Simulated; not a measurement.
# The crystal structure of SrTiO₃

SrTiO₃ in the cubic space group Pm3̄m; a = 3.937 Å. This is the relaxed structure, by PBE.

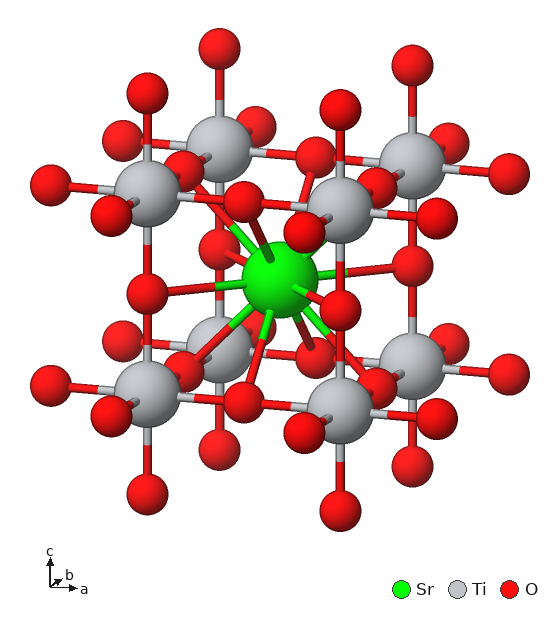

Atoms beyond the cell are drawn where they complete the neighbours of those inside.

## Read from the plot

1. By how many O atoms is Sr surrounded, and in which shape?
2. How many O atoms surround each Ti, and how are they arranged?

## Answers

1. Twelve O, at the corners of a regular cuboctahedron, 2.78 Å away.
2. Six O, at the corners of a regular octahedron, 1.97 Å away.

Run time: 4 s on 4 threads of Arm Neoverse V1, shared host (cell relaxation, PBE, SrTiO3, 5 atoms, k-mesh 7×7×7, cutoff 420 eV).
